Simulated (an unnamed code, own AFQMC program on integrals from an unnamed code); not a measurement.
**AlGeH (singlet): AFQMC on the coupled-cluster ladder, cc-pVTZ**

How near does AFQMC come to the top of the ladder for AlGeH (singlet)?

The runs use the unnamed code, Gaussian basis, and an in-house AFQMC program on its integrals; all values are calculated; cc-pVTZ, frozen cores.

To be run: CCSD(T) on RHF; CCSDT(Q) on RHF; PBE (unrestricted); r2SCAN (unrestricted); PBE0 (unrestricted); B3LYP (unrestricted); wB97M-V (unrestricted); B2PLYP (unrestricted); Phaseless AFQMC, single-determinant trial on RHF; Free-projection AFQMC, CISD trial on RHF; UHF; CCSD(T) on UHF; CCSDT(Q) on UHF; Phaseless AFQMC, CISD trial on UHF; Phaseless AFQMC, single-determinant trial on UHF.

2 further runs of the same task are left out: 2 that didn't finish.

### Step 1. The system

The geometry is a PBE0/def2-TZVP stationary point (not a proven minimum). No spin-orbit coupling is included. The filled d shell of Ge may be among the frozen orbitals whatever the setting's name suggests; the logs give the count.

3 atoms, charge 0, spin multiplicity 1.

Atoms are counted from 1 here; the program's logs count them from 0.

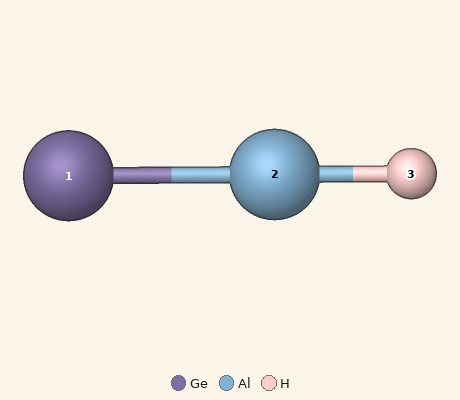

The geometry (germanium purple, aluminium light blue, hydrogen pink); atoms are numbered from 1 in the order of the file.

### Step 2. CCSD(T) on RHF

The input, in.yaml:

```yaml
crystal:
  periodic: [false, false, false]
  atoms:
    - {symbol: Ge, position_ang: [0.000000, 0.000000, 2.136836]}
    - {symbol: Al, position_ang: [0.000000, 0.000000, -0.269737]}
    - {symbol: H, position_ang: [0.000000, 0.000000, -1.867099]}
basis:
  gaussian: {orbitals: cc-pVTZ}
magnetization: {spin_polarized: false}
correlation: {method: ccsd_t, electrons: outside_noble_gas, hamiltonian_folder: ham}
```

Launch:

```sh
$ dft run in.yaml --threads 1 --pin off --events-out ev --progress --plain --max-ram 16896MiB --backend cuda --devices 0, --max-vram 18GiB
```

What it wrote, shortened:

```text
Functional definition: HF
  name "HF"
  cite "Fock, Z. Phys. 61, 126 (1930) doi:10.1007/BF01340294"
  parent pbe
[...]
583 factors; integrals over basis functions are off by at most 1.5e-3 eV
[...]
mean field -63071.21199017 eV, -2317.8242894356 hartree, gradient 5.3e-6 eV, S^2 0.000000; 4 other end points of the search recorded, 0 dependent functions left out; unrestricted orbitals would lower it
19 core orbitals not correlated: weight in the atoms' cores, before any rotation towards them, 1.000 or more for the frozen orbitals, at most 0.000 for the correlated occupied ones
reference -63071.21199017 eV, -2317.8242894356 hartree; 4, 4 occupied and 68, 68 virtual orbitals, 583 factors
second order -4.10180706 eV of doubles, -0.00000000 eV of singles
cycle   1  -4.64732682 eV  change   -5.5e-1 eV  update   8.6e-2
[...]
cycle  14  -4.96284027 eV  change    8.8e-6 eV  update   3.3e-6
perturbative correction -0.26523333 eV, -0.0097471452 hartree
Total energy: -63076.44006377 eV, -2318.0164175969 hartree
```

Run time: 5.5 s. Hardware: 1 × NVIDIA H100 80GB HBM3 with 1 thread of AMD EPYC 7R13 (Zen 3), shared host; peak host memory 1.9 GiB.

From the report: correlation -5.2281 eV; T1 0.022; largest double amplitude 0.13.

This run also writes the integrals to the folder ham.

### Step 3. CCSDT(Q) on RHF

in.yaml, as its differences from that of step 2:

```diff
@@ -9,2 +9,2 @@
 magnetization: {spin_polarized: false}
-correlation: {method: ccsd_t, electrons: outside_noble_gas, hamiltonian_folder: ham}
+correlation: {method: ccsdt_q, electrons: outside_noble_gas}
```

Same command.

What it wrote, shortened:

```text
Functional definition: HF
  name "HF"
  cite "Fock, Z. Phys. 61, 126 (1930) doi:10.1007/BF01340294"
  parent pbe
[...]
1016 factors; integrals over basis functions are off by at most 2.4e-7 eV
[...]
mean field -63071.21199131 eV, -2317.8242894777 hartree, gradient 3.3e-6 eV, S^2 0.000000; 3 other end points of the search recorded, 0 dependent functions left out; unrestricted orbitals would lower it
[...]
19 core orbitals not correlated: weight in the atoms' cores, before any rotation towards them, 1.000 or more for the frozen orbitals, at most 0.000 for the correlated occupied ones
reference -63071.21199131 eV, -2317.8242894777 hartree; 4, 4 occupied and 68, 68 virtual orbitals, 1016 factors
second order -4.10183549 eV of doubles, -0.00000000 eV of singles
cycle   1  -4.64731801 eV  change   -5.5e-1 eV  update   1.0e-1
[...]
cycle  29  -5.33066562 eV  change    3.0e-7 eV  update   1.7e-7
perturbative correction -0.07861045 eV, -0.0028888806 hartree
WARN: these amplitudes may be one of several solutions (largest doubles amplitude 0.60, level shift 0.00 eV)
Total energy: -63076.62126738 eV, -2318.0230767067 hartree
```

It took 5.5 s on 1 × NVIDIA H100 80GB HBM3 with 1 thread of AMD EPYC 7R13 (Zen 3), shared host; peak host memory 1.9 GiB.

From the report: correlation -5.4093 eV; T1 0.022; largest double amplitude 0.60. The report flags that the cluster equations may have other roots.

### Step 4. PBE (unrestricted)

in.yaml, as its differences from that of step 3:

```diff
@@ -8,3 +8,4 @@
   gaussian: {orbitals: cc-pVTZ}
-magnetization: {spin_polarized: false}
-correlation: {method: ccsdt_q, electrons: outside_noble_gas}
+magnetization: {spin_polarized: true, initial_magnetization: 0}
+hamiltonian: {xc: {name: PBE}}
+output: {orbitals: {seedname: orbitals}}
```

Launch:

```sh
$ dft run in.yaml --threads 1 --pin off --events-out ev --progress --plain --max-ram 5632MiB --backend cpu
```

What it wrote, shortened:

```text
Functional definition: PBE
  name "PBE"
  cite "Perdew, Burke & Ernzerhof, Phys. Rev. Lett. 77, 3865 (1996) doi:10.1103/PhysRevLett.77.3865"
  parent pbe
[...]
690 factors; their error is unknown
[...]
mean field -63118.37290727 eV, -2319.5574211725 hartree, gradient 1.7e-5 eV, S^2 1.007228; 10 other end points of the search recorded, 0 dependent functions left out
reference -63118.37294258 eV, -2319.5574224702 hartree; 23, 23 occupied and 68, 68 virtual orbitals, 690 factors
Total energy: -63118.37294258 eV, -2319.5574224702 hartree
```

It took 12 s on 1 thread of AMD EPYC 7R13 (Zen 3), shared host; peak memory 1.9 GiB.

From the report: ⟨S²⟩ of the determinant 1.007 (pure singlet: 0.00). The determinant is far from a pure spin state, so its energy mixes those of several spin states (harmless only where they are near-degenerate, as at dissociation).

### Step 5. r2SCAN (unrestricted)

in.yaml, as its differences from that of step 4:

```diff
@@ -9,3 +9,2 @@
 magnetization: {spin_polarized: true, initial_magnetization: 0}
-hamiltonian: {xc: {name: PBE}}
-output: {orbitals: {seedname: orbitals}}
+hamiltonian: {xc: {name: r2SCAN}}
```

The command is unchanged.

What it wrote, shortened:

```text
Functional definition: r2SCAN
  name "r2SCAN"
  cite "Furness, Kaplan, Ning, Perdew & Sun, J. Phys. Chem. Lett. 11, 8208 (2020) doi:10.1021/acs.jpclett.0c02405"
  cite "Furness, Kaplan, Ning, Perdew & Sun, J. Phys. Chem. Lett. 11, 9248 (2020) doi:10.1021/acs.jpclett.0c03077"
  parent r2scan
[...]
690 factors; their error is unknown
[...]
mean field -63129.62705218 eV, -2319.9710033695 hartree, gradient 1.1e-5 eV, S^2 1.016025; 10 other end points of the search recorded, 0 dependent functions left out
reference -63129.62706685 eV, -2319.9710039088 hartree; 23, 23 occupied and 68, 68 virtual orbitals, 690 factors
Total energy: -63129.62706685 eV, -2319.9710039088 hartree
```

Wall time 32 s (1 thread of AMD EPYC 7R13 (Zen 3), shared host); peak memory 1.9 GiB.

From the report: ⟨S²⟩ of the determinant 1.016 (pure singlet: 0.00). The determinant is far from a pure spin state, so its energy mixes those of several spin states (harmless only where they are near-degenerate, as at dissociation).

### Step 6. PBE0 (unrestricted)

in.yaml, as its differences from that of step 5:

```diff
@@ -9,2 +9,3 @@
 magnetization: {spin_polarized: true, initial_magnetization: 0}
-hamiltonian: {xc: {name: r2SCAN}}
+hamiltonian: {xc: {name: PBE0}}
+output: {orbitals: {seedname: orbitals}}
```

The command is unchanged.

What it wrote, shortened:

```text
Functional definition: PBE0
  name "PBE0"
  cite "Adamo & Barone, J. Chem. Phys. 110, 6158 (1999) doi:10.1063/1.478522"
  cite "Perdew, Burke & Ernzerhof, Phys. Rev. Lett. 77, 3865 (1996) doi:10.1103/PhysRevLett.77.3865"
  parent pbe
[...]
759 factors; their error is unknown
[...]
mean field -63120.35384917 eV, -2319.6302194446 hartree, gradient 7.9e-6 eV, S^2 1.009336; 5 other end points of the search recorded, 0 dependent functions left out
reference -63120.35387573 eV, -2319.6302204205 hartree; 23, 23 occupied and 68, 68 virtual orbitals, 759 factors
Total energy: -63120.35387573 eV, -2319.6302204205 hartree
```

Wall time 11 s (1 thread of AMD EPYC 7R13 (Zen 3), shared host); peak memory 1.9 GiB.

From the report: ⟨S²⟩ of the determinant 1.009 (pure singlet: 0.00). The determinant is far from a pure spin state, so its energy mixes those of several spin states (harmless only where they are near-degenerate, as at dissociation).

### Step 7. B3LYP (unrestricted)

in.yaml, as its differences from that of step 6:

```diff
@@ -9,3 +9,2 @@
 magnetization: {spin_polarized: true, initial_magnetization: 0}
-hamiltonian: {xc: {name: PBE0}}
-output: {orbitals: {seedname: orbitals}}
+hamiltonian: {xc: {name: B3LYP}}
```

Launched as before.

What it wrote, shortened:

```text
Functional definition: B3LYP
  name "B3LYP"
  cite "Stephens, Devlin, Chabalowski & Frisch, J. Phys. Chem. 98, 11623 (1994) doi:10.1021/j100096a001"
  cite "Becke, Phys. Rev. A 38, 3098 (1988) doi:10.1103/PhysRevA.38.3098"
  cite "Lee, Yang & Parr, Phys. Rev. B 37, 785 (1988) doi:10.1103/PhysRevB.37.785"
  cite "Vosko, Wilk & Nusair, Can. J. Phys. 58, 1200 (1980) doi:10.1139/p80-159"
[...]
759 factors; their error is unknown
[...]
mean field -63132.54947405 eV, -2320.0784003922 hartree, gradient 1.7e-5 eV, S^2 1.005795; 5 other end points of the search recorded, 0 dependent functions left out
reference -63132.54968211 eV, -2320.0784080382 hartree; 23, 23 occupied and 68, 68 virtual orbitals, 759 factors
Total energy: -63132.54968211 eV, -2320.0784080382 hartree
```

Run time: 11 s. Hardware: 1 thread of AMD EPYC 7R13 (Zen 3), shared host; peak memory 1.9 GiB.

From the report: ⟨S²⟩ of the determinant 1.006 (pure singlet: 0.00). The determinant is far from a pure spin state, so its energy mixes those of several spin states (harmless only where they are near-degenerate, as at dissociation).

### Step 8. wB97M-V (unrestricted)

in.yaml, as its differences from that of step 7:

```diff
@@ -9,2 +9,3 @@
 magnetization: {spin_polarized: true, initial_magnetization: 0}
-hamiltonian: {xc: {name: B3LYP}}
+hamiltonian: {xc: {name: wB97M-V}}
+output: {orbitals: {seedname: orbitals}}
```

Launched as before.

What it wrote, shortened:

```text
Functional definition: wB97M-V
  name "wB97M-V"
  cite "Mardirossian & Head-Gordon, J. Chem. Phys. 144, 214110 (2016) doi:10.1063/1.4952647"
  cite "Becke, J. Chem. Phys. 107, 8554 (1997) doi:10.1063/1.475007"
  cite "Vydrov & Van Voorhis, J. Chem. Phys. 133, 244103 (2010) doi:10.1063/1.3521275"
  # Of w^i u^j: cxij and so on, Table III.
[...]
  gx(w, u) = 1 - cx + cx01*u + cx10*w
  gss(w, u) = css00 + css04*u^4 + css10*w + css20*w^2 + css43*w^4*u^3
  gos(w, u) = cos00 + cos10*w + (cos20 + cos21*u)*w^2 + (cos60 + cos61*u)*w^6
[...]
      + integral(e_c_pw_mod_opposite_spin*gos(b97_w_opposite, b97_u_opposite)) + vv10(b, c)
740 factors; their error is unknown
155 factors; integrals over basis functions are off by at most 1.0e-4 eV
[...]
mean field -63126.85726664 eV, -2319.8692156282 hartree, gradient 1.6e-5 eV, S^2 1.003564; 5 other end points of the search recorded, 0 dependent functions left out
reference -63126.85730399 eV, -2319.8692170009 hartree; 23, 23 occupied and 68, 68 virtual orbitals, 740 factors
Total energy: -63126.85730399 eV, -2319.8692170009 hartree
```

Wall time 26 s (1 thread of AMD EPYC 7R13 (Zen 3), shared host); peak memory 1.9 GiB.

From the report: ⟨S²⟩ of the determinant 1.004 (pure singlet: 0.00). The determinant is far from a pure spin state, so its energy mixes those of several spin states (harmless only where they are near-degenerate, as at dissociation).

### Step 9. B2PLYP (unrestricted)

in.yaml, as its differences from that of step 8:

```diff
@@ -9,3 +9,3 @@
 magnetization: {spin_polarized: true, initial_magnetization: 0}
-hamiltonian: {xc: {name: wB97M-V}}
-output: {orbitals: {seedname: orbitals}}
+hamiltonian: {xc: {name: B2PLYP}}
+correlation: {electrons: outside_noble_gas}
```

Launched as before.

What it wrote, shortened:

```text
Functional definition: B2PLYP
  name "B2PLYP"
  cite "Grimme, J. Chem. Phys. 124, 034108 (2006) doi:10.1063/1.2148954"
  cite "Becke, Phys. Rev. A 38, 3098 (1988) doi:10.1103/PhysRevA.38.3098"
  cite "Lee, Yang & Parr, Phys. Rev. B 37, 785 (1988) doi:10.1103/PhysRevB.37.785"
[...]
583 factors; integrals over basis functions are off by at most 1.5e-3 eV
[...]
mean field -63114.85283636 eV, -2319.4280609526 hartree, gradient 5.9e-6 eV, S^2 1.010692; 7 other end points of the search recorded, 0 dependent functions left out
19 core orbitals not correlated: weight in the atoms' cores, before any rotation towards them, 1.000 or more for the frozen orbitals, at most 0.000 for the correlated occupied ones
reference -63114.85296767 eV, -2319.4280657782 hartree; 4, 4 occupied and 68, 68 virtual orbitals, 583 factors
second order -4.82990233 eV of doubles, -0.00000000 eV of singles
Total energy: -63116.15704130 eV, -2319.4759896001 hartree
```

Wall time 15 s (1 thread of AMD EPYC 7R13 (Zen 3), shared host); peak memory 1.9 GiB.

From the report: ⟨S²⟩ of the determinant 1.011 (pure singlet: 0.00). The determinant is far from a pure spin state, so its energy mixes those of several spin states (harmless only where they are near-degenerate, as at dissociation).

### Step 10. Phaseless AFQMC, single-determinant trial on RHF

It reads the integrals that the CCSD(T) run on this determinant wrote.

Launch:

```sh
$ afqmc ham --method phaseless --trial hf --walkers 3400 --populations 20 --least-time 40 --time-step 0.005 --steps-per-block 20 --equilibration-blocks 112 --max-blocks 4000 --target-error 0.0008500000000000001 --factor-cut 1e-05 --seed 577 --taylor-order 6
```

What it wrote:

```text
orbitals 72  electrons 4 4  factors 516 of 583
reference energy -2317.82428944 Eh
CCSD correlation -0.18238099 Eh in 15 cycles, weight of the determinant in the CISD state 0.8344
energy of the start -2317.824289 Eh
 block  time / (1/Eh)  mean weight  energy / Eh
     1     0.100  1.0006  -2317.850595
     2     0.200  1.0008  -2317.871301
     3     0.300  1.0009  -2317.888672
     4     0.400  1.0008  -2317.902914
     5     0.500  1.0008  -2317.914769
     6     0.600  1.0006  -2317.925776
     7     0.700  1.0006  -2317.934339
     8     0.800  1.0005  -2317.941283
     9     0.900  1.0003  -2317.947933
    10     1.000  1.0004  -2317.954834
    13     1.300  1.0004  -2317.968400
    19     1.900  1.0001  -2317.986223
    25     2.500  1.0000  -2317.997211
    31     3.100  1.0001  -2318.003488
    37     3.700  1.0000  -2318.005331
    43     4.300  1.0002  -2318.008116
    49     4.900  0.9998  -2318.006922
    55     5.500  1.0002  -2318.013500
    61     6.100  1.0000  -2318.011102
    67     6.700  0.9996  -2318.013762
    73     7.300  1.0000  -2318.020233
    79     7.900  0.9997  -2318.016717
    85     8.500  1.0003  -2318.017293
    91     9.100  0.9998  -2318.013452
    97     9.700  1.0000  -2318.012977
   103    10.300  0.9998  -2318.009844
   109    10.900  1.0000  -2318.016862
   115    11.500  1.0000  -2318.017914
   121    12.100  1.0001  -2318.016215
   127    12.700  0.9997  -2318.021620
   133    13.300  1.0000  -2318.016971
   139    13.900  1.0000  -2318.020578
   145    14.500  1.0002  -2318.020377
   151    15.100  1.0000  -2318.015066
   157    15.700  1.0001  -2318.014847
   163    16.300  0.9997  -2318.014111
   169    16.900  0.9999  -2318.020012
   175    17.500  1.0000  -2318.012273
   181    18.100  0.9999  -2318.018580
   187    18.700  1.0000  -2318.019540
   193    19.300  0.9999  -2318.022792
   199    19.900  0.9999  -2318.020675
   205    20.500  1.0002  -2318.015975
   211    21.100  1.0001  -2318.016994
   217    21.700  0.9996  -2318.010646
   223    22.300  1.0003  -2318.019649
   229    22.900  0.9998  -2318.014436
   235    23.500  1.0000  -2318.018305
   241    24.100  1.0002  -2318.022613
   247    24.700  1.0001  -2318.016870
error from the spread of 20 populations
energy -2318.016952 +/- 0.000844 Eh
```

Energy -63076.4546 ± 0.0230 eV. Caveats: constraint bias not in the error.

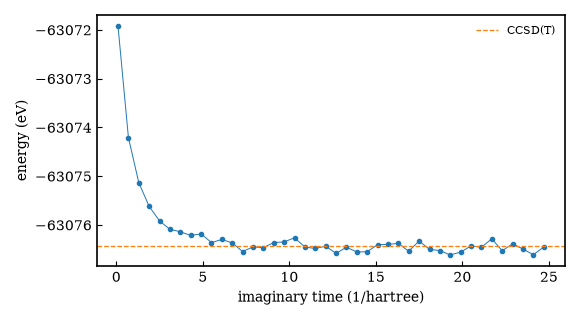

Block energies along the walk.

### Step 11. Free-projection AFQMC, CISD trial on RHF

It reads the integrals that the CCSD(T) run on this determinant wrote.

Launch:

```sh
$ afqmc ham --method free --trial cisd --walkers 3400 --time-step 0.03 --max-blocks 4000 --target-error 0.00034 --factor-cut 1e-05 --seed 6790 --times 0,0.3,0.6,1.2,1.8,2.4,3.6,4.8,6 --taylor-order 8
```

What it wrote:

```text
orbitals 72  electrons 4 4  factors 516 of 583
reference energy -2317.82428944 Eh
CCSD correlation -0.18238099 Eh in 15 cycles, weight of the determinant in the CISD state 0.8344
repeat  energy at the last time / Eh  error
    10  -2318.018911  0.000655
    20  -2318.018854  0.000440
    30  -2318.018962  0.000310
time / (1/Eh)  energy / Eh  error  mean overlap
  0.00  -2318.006697  0.000041  1.1981
  0.30  -2318.011204  0.000055  1.1953
  0.60  -2318.013581  0.000044  1.1956
  1.20  -2318.015915  0.000072  1.1984
  1.80  -2318.016979  0.000072  1.2045
  2.40  -2318.017493  0.000096  1.2150
  3.60  -2318.018363  0.000122  1.2183
  4.80  -2318.018557  0.000118  1.2376
  6.00  -2318.019000  0.000303  1.2468
energy -2318.019000 +/- 0.000303 Eh
```

Energy -63076.5103 ± 0.0083 eV. The run doesn't count as converged. Caveats: remainder of the start not in the error; phase noise grows fast.

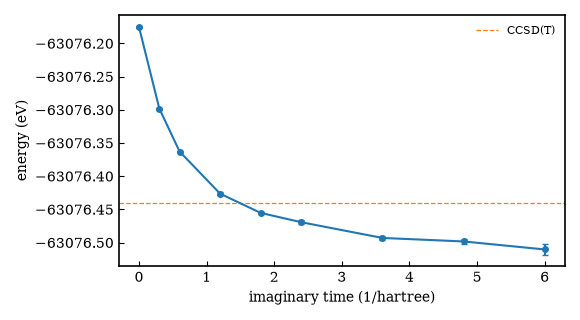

Energy against projection time, with error bars.

### Step 12. UHF

in.yaml, as its differences from that of step 9:

```diff
@@ -9,3 +9,3 @@
 magnetization: {spin_polarized: true, initial_magnetization: 0}
-hamiltonian: {xc: {name: B2PLYP}}
-correlation: {electrons: outside_noble_gas}
+hamiltonian: {xc: hf}
+output: {orbitals: {seedname: orbitals}}
```

Launch:

```sh
$ dft run in.yaml --threads 1 --pin off --events-out ev --progress --plain --max-ram 16896MiB --backend cuda --devices 0, --max-vram 18GiB
```

What it wrote:

```text
Functional definition: HF
  name "HF"
  cite "Fock, Z. Phys. 61, 126 (1930) doi:10.1007/BF01340294"
  parent pbe
  exchange = exact_x
  correlation = 0
583 factors; integrals over basis functions are off by at most 1.5e-3 eV
mean field evaluation 1: about -63070.7333 eV, gradient 5.5e0 eV
mean field evaluation 2: about -63070.7342 eV, gradient 5.5e0 eV
mean field evaluation 4: about -63071.1999 eV, gradient 7.2e-1 eV
mean field evaluation 8: about -63071.2120 eV, gradient 4.5e-3 eV
mean field evaluation 16: about -63071.2347 eV, gradient 4.2e-1 eV
mean field evaluation 32: about -63072.0940 eV, gradient 1.5e0 eV
mean field evaluation 64: about -63071.2109 eV, gradient 1.2e-2 eV
mean field evaluation 96: about -63069.4393 eV, gradient 3.4e0 eV
mean field evaluation 128: about -63071.2120 eV, gradient 1.3e-5 eV
mean field -63072.13231148 eV, -2317.8581106200 hartree, gradient 1.4e-5 eV, S^2 1.023961; 8 other end points of the search recorded, 0 dependent functions left out
reference -63072.13231148 eV, -2317.8581106200 hartree; 23, 23 occupied and 68, 68 virtual orbitals, 583 factors
Total energy: -63072.13231148 eV, -2317.8581106200 hartree
```

Run time: 1.8 s. Hardware: 1 × NVIDIA H100 80GB HBM3 with 1 thread of AMD EPYC 7R13 (Zen 3), shared host; peak host memory 1.9 GiB.

From the report: ⟨S²⟩ of the determinant 1.024 (pure singlet: 0.00). The determinant is far from a pure spin state, so its energy mixes those of several spin states (harmless only where they are near-degenerate, as at dissociation).

(Continued in part 2 of 2.)
